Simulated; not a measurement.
# LaHg (Pm-3m): following an unstable mode, part 2 of 3

Aim: this structure of LaHg (Pm-3m) is to be tested for unstable modes, and one is followed downhill.

DFT PBEsol, scalar-relativistic, plane waves, PAW; PAW set soft_1.

So far, highest frequency on the path or at a solved wavevector (cm⁻¹): step 2 (response at finite wavevector) 108. Also lowest frequency on the path (cm⁻¹): step 2 -25.1.

### 5. Energy along the mode, all amplitudes (two of the runs are shown above)

An imaginary frequency means negative curvature, so the energy should fall and then rise again as anharmonic terms take over.

Numbers from this step:

```yaml
depth_at_the_lowest_point_sampled: 2.969 meV/atom
largest_atomic_shift_at_that_point: 0.22 Å
```

Table of energy from the parent by largest atomic shift:

| largest atomic shift (Å) | energy from the parent (meV/atom) |
| --- | --- |
| 0.000 | 0 |
| 0.040 | -0.246 |
| 0.080 | -0.892 |
| 0.140 | -2.13 |
| 0.220 | -2.97 |
| 0.320 | 0.944 |
| 0.450 | 25.2 |

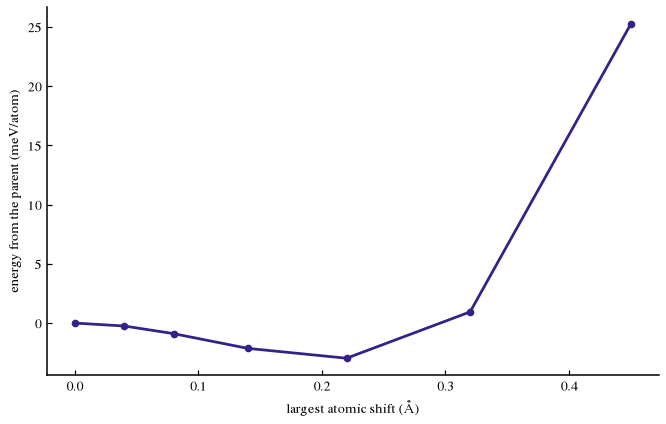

Energy from the parent against largest atomic shift.

Displacement at unit largest shift by atom:

| atom | x (Å) | y (Å) | z (Å) | size |
| --- | --- | --- | --- | --- |
| La1 | 0.000 | -0.718 | -0.137 | 0.731 |
| La2 | 0.000 | 0.718 | 0.137 | 0.731 |
| Hg3 | 0.000 | -0.187 | -0.982 | 1.000 |
| Hg4 | 0.000 | 0.187 | 0.982 | 1.000 |

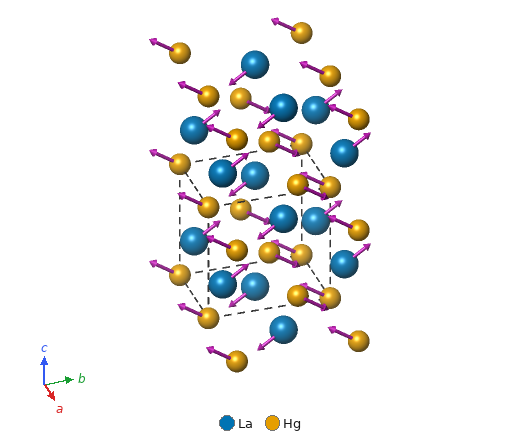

Displacement at unit largest shift as arrows, the longest 1.000 Å. 2×1×2 cells are drawn. Some periodic images of atoms are drawn too.

The lowest of the steps tried is at 0.22 Å, 2.97 meV/atom below the parent; the bottom of the well need not coincide with a step.

### 6. Relaxing from the distorted cell

Starting from the lowest point found, all atoms and the cell are let go, so that strain and other modes of the same symmetry can join in.

File input.yaml:

```yaml
crystal:
  lattice:
    - [-3.836386976, 0.0, 0.0]
    - [0.0, -3.836386976, -3.836386976]
    - [0.0, -3.836386976, 3.836386976]
  atoms:
    - { symbol: La, position: [0.5, 0.0244989119, 0.5166529778] }
    - { symbol: La, position: [0.5, 0.4755010881, -0.0166529778] }
    - { symbol: Hg, position: [0.0, 0.5335354367, 0.4772045026] }
    - { symbol: Hg, position: [0.0, -0.0335354367, 0.0227954974] }
kpoints:
  mp_grid: { grid: [12, 8, 8] }
hamiltonian:
  xc: pbesol
  pseudopotentials: { kind: paw, paw: { folder: soft_1 }, xc_functional: pbe }
scf:
  occupations: { method: methfessel_paxton, width: 0.2 }
output:
  forces: true
  stress: true
  eigenvalues: true
relax:
  adjacent_minimum: "off"
  f_tol: 0.002
  max_steps: 120
  cell: { stress_tol: 0.03 }
```

On the command line:

```sh
$ dft run input.yaml --threads 4 --pin off --max-ram 10240MiB --backend cpu --events-out ev --progress --plain --runs-dir out
```

Numbers of over 12 decimals in the logs are rounded to 6 here.

Log:

```text
[...]
Crystal: 4 atoms, lattice volume = 112.927 Å³
Basis set: ecut = 420 eV, 2233 PW (Γ), exchange–correlation on 54×80×80 points (8 copies of the dense FFT grid, shifted against one another)
Bands: 38, of which v1, the nominal top of the filled ones, is band 31 counted from 1 (30 counted from 0)
Symmetry: 4 space group operations
[...]
k-points: 238 of 768
[...]
SCF iter   1: F=—  HF=-39672.217564 eV  |F-HF|=—  |Δ(HF+E_count)|=         —  Δρ=1.25e-1  dr2=3.84e1  ethr=3.10e-3  ⟨swp⟩=4.7  Hψ=69770  notcnv=0
[...]
SCF iter  10: F=-39665.079754 eV  HF=-39665.079754 eV  |F-HF|=5.28e-9  |Δ(HF+E_count)|=   1.79e-8  S|Δr|=    0.00e0  Δρ=1.77e-6  dr2=8.06e-9  ethr=1.61e-10  ⟨swp⟩=11.3  Hψ=56689  notcnv=0
SCF 1 converged in 10 iterations: F = -39665.079754 eV  dr2 = 8.06e-9
[...]
relax step   1: F+E_penalty+E_count = -39665.07975428 eV  Δ(F+E_penalty+E_count) = +0.000e0 eV  max|allowed force component| = 7.164e-3 eV/Å  Δτ_max = 0.0000 Å  P = -0.622 GPa  Ω = 112.927 Å³  (10 SCF iters, dr2 threshold 1.00e-7 eV, accepted)
Crystal: 4 atoms, lattice volume = 111.128 Å³
Basis set: ecut = 420 eV, 2133 PW (Γ), exchange–correlation on 54×80×80 points (8 copies of the dense FFT grid, shifted against one another)
Bands: 45, of which v1, the nominal top of the filled ones, is band 31 counted from 1 (30 counted from 0)
[...]
iter 1 solved again at ethr=1.39e-5 eV; its pass at ethr=3.10e-3 eV (dr2=8.62e-3 eV) is discarded
[...]
SCF iter   5: F=-39665.084297 eV  HF=-39665.084297 eV  |F-HF|=1.88e-7  |Δ(HF+E_count)|=   7.93e-7  S|Δr|=    0.00e0  Δρ=1.65e-5  dr2=3.77e-7  ethr=6.45e-10  ⟨swp⟩=8.4  Hψ=57094  notcnv=0
SCF 2 converged in 5 iterations: F = -39665.084297 eV  dr2 = 3.77e-7
relax step   2: F+E_penalty+E_count = -39665.08429658 eV  Δ(F+E_penalty+E_count) = -4.542e-3 eV  max|allowed force component| = 3.189e-2 eV/Å  Δτ_max = 0.0027 Å  P = +0.309 GPa  Ω = 111.128 Å³  energy of the carried Pulay correction = +2.486e-4 eV  (5 SCF iters, dr2 threshold 4.00e-7 eV, accepted)
Crystal: 4 atoms, lattice volume = 111.215 Å³
Basis set: ecut = 420 eV, 2141 PW (Γ), exchange–correlation on 54×80×80 points (8 copies of the dense FFT grid, shifted against one another)
[...]
SCF iter   5: F=-39665.087631 eV  HF=-39665.087631 eV  |F-HF|=3.91e-8  |Δ(HF+E_count)|=   7.08e-6  S|Δr|=    0.00e0  Δρ=1.86e-5  dr2=3.61e-7  ethr=6.45e-10  ⟨swp⟩=6.8  Hψ=61588  notcnv=0
SCF 3 converged in 5 iterations: F = -39665.087631 eV  dr2 = 3.61e-7
relax step   3: F+E_penalty+E_count = -39665.08763074 eV  Δ(F+E_penalty+E_count) = -3.334e-3 eV  max|allowed force component| = 2.632e-2 eV/Å  Δτ_max = 0.0152 Å  P = +0.145 GPa  Ω = 111.215 Å³  energy of the carried Pulay correction = +2.364e-4 eV  (5 SCF iters, dr2 threshold 4.00e-7 eV, accepted)
[...]
relax step   4: F+E_penalty+E_count = -39665.07716808 eV  Δ(F+E_penalty+E_count) = +1.046e-2 eV  max|allowed force component| = 1.416e-1 eV/Å  Δτ_max = 0.1565 Å  P = -0.815 GPa  Ω = 110.139 Å³  energy of the carried Pulay correction = +3.870e-4 eV  (8 SCF iters, dr2 threshold 3.13e-7 eV, rejected (line search))
[...]
relax step   5: F+E_penalty+E_count = -39665.09992343 eV  Δ(F+E_penalty+E_count) = -1.229e-2 eV  max|allowed force component| = 4.141e-2 eV/Å  Δτ_max = 0.0963 Å  P = -0.091 GPa  Ω = 110.718 Å³  energy of the carried Pulay correction = +3.057e-4 eV  (11 SCF iters, accepted)
[...]
relax step   6: F+E_penalty+E_count = -39665.10302446 eV  Δ(F+E_penalty+E_count) = -3.101e-3 eV  max|allowed force component| = 4.788e-2 eV/Å  Δτ_max = 0.0992 Å  P = -0.362 GPa  Ω = 109.890 Å³  energy of the carried Pulay correction = +4.220e-4 eV  (8 SCF iters, dr2 threshold 1.88e-7 eV, accepted)
[...]
relax step   7: F+E_penalty+E_count = -39665.10674909 eV  Δ(F+E_penalty+E_count) = -3.725e-3 eV  max|allowed force component| = 1.470e-2 eV/Å  Δτ_max = 0.0229 Å  P = +0.150 GPa  Ω = 109.446 Å³  energy of the carried Pulay correction = +4.846e-4 eV  (6 SCF iters, dr2 threshold 4.00e-7 eV, accepted)
[...]
relax step   8: F+E_penalty+E_count = -39665.10682934 eV  Δ(F+E_penalty+E_count) = -8.025e-5 eV  max|allowed force component| = 2.158e-3 eV/Å  Δτ_max = 0.0050 Å  P = -0.116 GPa  Ω = 109.942 Å³  energy of the carried Pulay correction = +4.147e-4 eV  (6 SCF iters, dr2 threshold 1.37e-7 eV, accepted)
[...]
relax step   9: F+E_penalty+E_count = -39665.10695985 eV  Δ(F+E_penalty+E_count) = -1.305e-4 eV  max|allowed force component| = 1.167e-3 eV/Å  Δτ_max = 0.0011 Å  P = +0.000 GPa  Ω = 109.703 Å³  energy of the carried Pulay correction = +4.483e-4 eV  (6 SCF iters, dr2 threshold 4.12e-8 eV, accepted)
Basis set: ecut = 420 eV, 2151 PW (Γ), exchange–correlation on 50×80×72 points (8 copies of the dense FFT grid, shifted against one another)
[...]
SCF iter   6: F=-39665.106581 eV  HF=-39665.106581 eV  |F-HF|=1.46e-11  |Δ(HF+E_count)|=  2.18e-11  S|Δr|=    0.00e0  Δρ=3.11e-8  dr2=2.26e-12  ethr=1.00e-12  ⟨swp⟩=6.2  Hψ=48511  notcnv=0
SCF 10 converged in 6 iterations: F = -39665.106581 eV  dr2 = 2.26e-12
relax step  10: F+E_penalty+E_count = -39665.10658100 eV  Δ(F+E_penalty+E_count) = +3.789e-4 eV  max|allowed force component| = 1.119e-3 eV/Å  Δτ_max = 0.0000 Å  P = -0.001 GPa  Ω = 109.703 Å³  stress off target by 5.94e-3 GPa  SCF on the basis re-selected at this cell (its energy is not comparable with the rows above)  (6 SCF iters)
basis re-selected at this cell: Δ(F+E_penalty+E_count) = +3.789e-4 eV, ΔP = -0.001 GPa vs the last step (what re-selecting the basis moved, of the pressure what is left beyond the Pulay correction that the steps carried, after the strain that the cell walked since its last selection, with what the two solves' SCF thresholds leave and, on support functions, any second-order correction that the steps lacked; it is no measure of the basis error at this ecutwfc). The dense FFT grid was sized anew with the basis: this SCF ran on 25×40×36 points, the steps before it on 27×40×40, so part of this shift can come from that change (see relax.cell in the input reference). [rest of the remark cut]
SCF converged after 6 iterations
[...]
Free energy (F): -39665.106581 eV
[...]
Internal energy: -39665.103376 eV  (E = F + TS)
E sigma→0 (E₀):  -39665.105780 eV
Entropy (-TS):   -0.003205 eV (-0.801 meV/atom)
Fermi energy:    14.203942 eV
[...]
--- Forces (eV/Å), atoms counted from 1 ---
  atom   1  La     0.00000000    -0.00094434    -0.00111902
  atom   2  La     0.00000000     0.00094434     0.00111902
  atom   3  Hg     0.00000000    -0.00061183     0.00090554
  atom   4  Hg     0.00000000     0.00061183    -0.00090554
  max |Σ_I F_I| component: 0.00e0 eV/Å
--- Stress (GPa, compression-positive) ---
       -0.003577      -0.000000      -0.000000
       -0.000000       0.004229      -0.003865
       -0.000000      -0.003865      -0.002808
  P = ⅓ Tr σ = -0.0007 GPa (-0.007 kbar)
--- Band table (eV; the first three rows and the last of 238) ---
  k-point 0: bands = [... 27 lower, 9.4196, 13.6201, 13.7676, 14.5072, 14.6060, 14.9726, 15.7379, 15.7649, ... 10 higher]
  k-point 1: bands = [... 27 lower, 9.4493, 13.4801, 13.8141, 14.4559, 14.5117, 15.1652, 15.6057, 15.6835, ... 10 higher]
  k-point 2: bands = [... 27 lower, 9.4619, 13.1728, 13.9183, 14.4563, 14.5372, 15.2287, 15.2315, 15.5851, ... 10 higher]
  k-point 237: bands = [... 27 lower, 9.4442, 13.9008, 13.9077, 14.3612, 14.3620, 15.3856, 15.3886, 15.7101, ... 10 higher]
--- Relaxed structure (9 steps of the walk, 8 accepted, 1 SCFs on fresh bases) ---
  F+E_penalty+E_count = -39665.10658100 eV   max|allowed force component| = 1.119e-3 eV/Å   (the final SCF, on the basis selected at the relaxed cell)
  cell:  # Å, volume = 109.7035 Å³
    - [-3.711579, 0.0, 0.0]
    - [0.0, -3.953303, -3.954059]
    - [0.0, -3.737543, 3.738298]
  atoms:
    - { symbol: La, position: [0.5, 0.045872, 0.500179] }
    - { symbol: La, position: [0.5, 0.454128, -0.000179301] }
    - { symbol: Hg, position: [0.0, 0.562191, 0.499792] }
    - { symbol: Hg, position: [0.0, -0.062191, 0.000207646] }
```

Wall time 98 s (4 threads of AMD EPYC 9R14 (Zen 4), shared host); peak memory 1.2 GiB; 6.3 min of CPU time.

Relaxation path:

| step | energy less that of the first step (eV) | largest force component (eV/Å) | pressure (GPa) | volume (Å³) |
| --- | --- | --- | --- | --- |
| 1 | 0.0000 | 0.0072 | -0.62 | 112.93 |
| 2 | -0.0045 | 0.0319 | 0.31 | 111.13 |
| 3 | -0.0079 | 0.0263 | 0.14 | 111.22 |
| 4 | 0.0026 | 0.1416 | -0.82 | 110.14 |
| 5 | -0.0202 | 0.0414 | -0.09 | 110.72 |
| 6 | -0.0233 | 0.0479 | -0.36 | 109.89 |
| 7 | -0.0270 | 0.0147 | 0.15 | 109.45 |
| 8 | -0.0271 | 0.0022 | -0.12 | 109.94 |
| 9 | -0.0272 | 0.0012 | 0.00 | 109.70 |
| 10* | -0.0268 | 0.0011 | 0.00 | 109.70 |

Relaxation steps marked * repeat the geometry before them on a plane-wave basis chosen anew for their cell, so energy and pressure can jump there. Relaxation step 4 was tried and not accepted.

The run keeps the 4 symmetry operations that it works with, so distortions that break them were not tested.

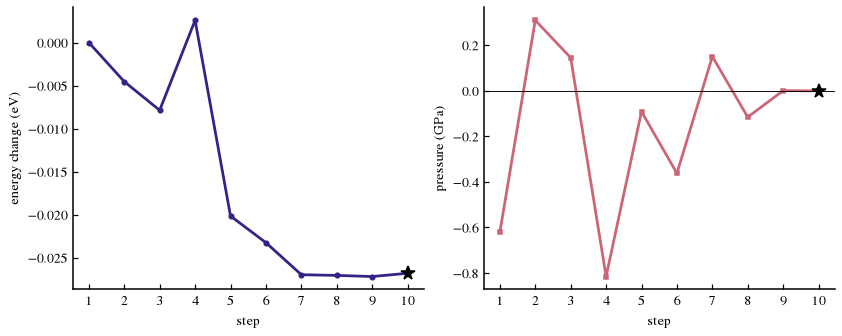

Energy and pressure along the relaxation. Stars mark steps on a basis chosen anew.

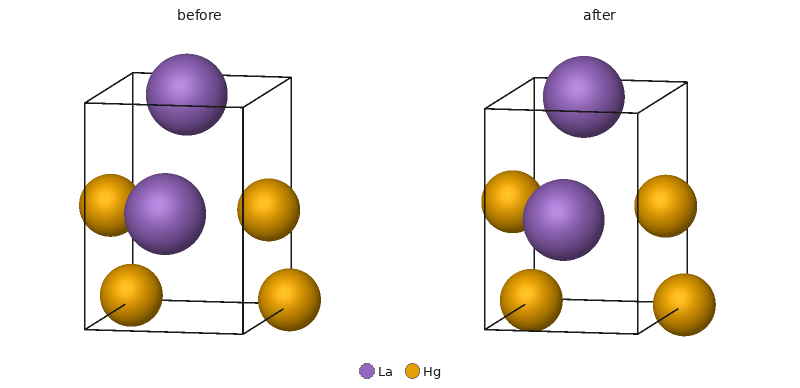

The structure before and after the relaxation, drawn at the same scale.

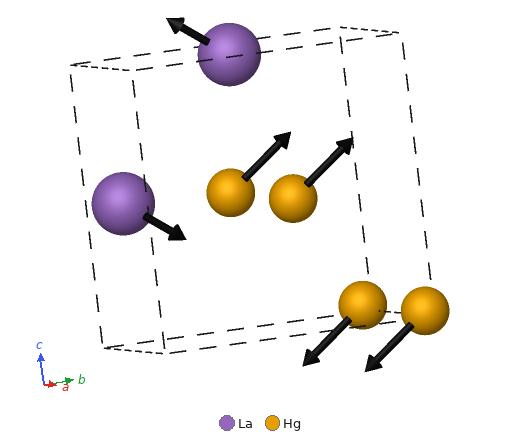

Displacements in the relaxation, exaggerated, measured against the changing cell; the longest in the cell stands for 0.20 Å. Some periodic images of atoms are drawn too.

| cell as run | before | after | change |
| --- | --- | --- | --- |
| a (Å) | 3.836 | 3.712 | -3.3 % |
| b (Å) | 5.425 | 5.591 | +3.1 % |
| c (Å) | 5.425 | 5.286 | -2.6 % |
| α (°) | 90.00 | 90.01 | +0.0 % |
| volume (Å³/atom) | 28.23 | 27.43 | -2.9 % |

The atoms that moved most (Å, as changes of fractional coordinates times the final cell):

| atom | dx | dy | dz | length |
| --- | --- | --- | --- | --- |
| Hg4 | 0.000 | 0.198 | 0.029 | 0.200 |
| Hg3 | 0.000 | -0.198 | -0.029 | 0.200 |
| La2 | 0.000 | 0.023 | 0.146 | 0.148 |
| La1 | 0.000 | -0.023 | -0.146 | 0.148 |

The relaxed structure:

```xyz
4
Lattice="-3.7116 0.0000 0.0000 0.0000 -3.9533 -3.9541 0.0000 -3.7375 3.7383" Properties=species:S:1:pos:R:3 pbc="T T T"
La   -1.8558   -2.0508    1.6884
La   -1.8558   -1.7946   -1.7963
Hg    0.0000   -4.0905   -0.3546
Hg    0.0000    0.2451    0.2467
```

This step gave:

| Item | Value |
| --- | --- |
| pressure | -7.19e-4 GPa |
| volume per atom | 27.43 Å³ |

The distorted start has space group P2/m; the relaxation ends in Pmma.

### 7. The new phase in its own primitive cell

The relaxed structure is symmetrised, reduced to its primitive cell and relaxed tightly, as its phonons need.

input.yaml, the sections that differ from step 6:

```yaml
crystal:
  lattice:
    - [5.2862178794, 0.0, 0.0]
    - [0.0, 3.7115789378, 0.0]
    - [0.0, 0.0, 5.5913494352]
  atoms:
    - { symbol: La, position: [0.25, 0.5, 0.795871559] }
    - { symbol: La, position: [0.75, 0.5, 0.204128441] }
    - { symbol: Hg, position: [0.25, 0.0, 0.3121910513] }
    - { symbol: Hg, position: [0.75, 0.0, 0.6878089487] }
kpoints:
  mp_grid: { grid: [8, 12, 8] }
relax:
  adjacent_minimum: "off"
  f_tol: 0.001
  max_steps: 60
  cell: { stress_tol: 0.01 }
# hamiltonian, scf, output: as in step 6
```

Log:

```text
[...]
Crystal: 4 atoms, lattice volume = 109.703 Å³
Basis set: ecut = 420 eV, 2151 PW (Γ), exchange–correlation on 72×50×80 points (8 copies of the dense FFT grid, shifted against one another)
Bands: 38, of which v1, the nominal top of the filled ones, is band 31 counted from 1 (30 counted from 0)
Symmetry: 8 space group operations
[...]
k-points: 175 of 768
[...]
--- Relaxed structure (2 steps of the walk, 2 accepted, 1 SCFs on fresh bases) ---
[...]
cell:  # Å, volume = 109.7023 Å³
    - [5.286591, 0.0, 0.0]
    - [0.0, 3.711344, 0.0]
    - [0.0, 0.0, 5.591249]
  atoms:
    - { symbol: La, position: [0.25, 0.5, 0.795962] }
    - { symbol: La, position: [0.750000, 0.5, 0.204038] }
    - { symbol: Hg, position: [0.25, 0.0, 0.312221] }
    - { symbol: Hg, position: [0.750000, 0.0, 0.687779] }
[key lines of the parts left out:]
SCF converged after 5 iterations
Free energy (F): -39665.106583 eV
Fermi energy:    14.203988 eV
P = ⅓ Tr σ = -0.0051 GPa (-0.051 kbar)
```

Run time: 18 s. Hardware: 4 threads; peak memory 0.9 GiB; 71 s of CPU time.

Little changed from the start: no atom moved by 0.005 Å and no cell edge by 0.1 %.

This step gave:

* pressure: -0.005113 GPa

The largest force component left is 0.16 meV/Å and the pressure is -0.005 GPa, within the tolerances set. The cell now holds 27.43 Å³/atom.

[end of part 2 of 3]

[Logs are printed without paths, hosts, clocks, repeated set-up lines and the standing remarks that a program may print on its own settings, such as how far it seeks lower states.]

[Hosts, paths, dates, database ids (printed as entryN), source tags and the programs' standing remarks are cut or masked in the printed files.]
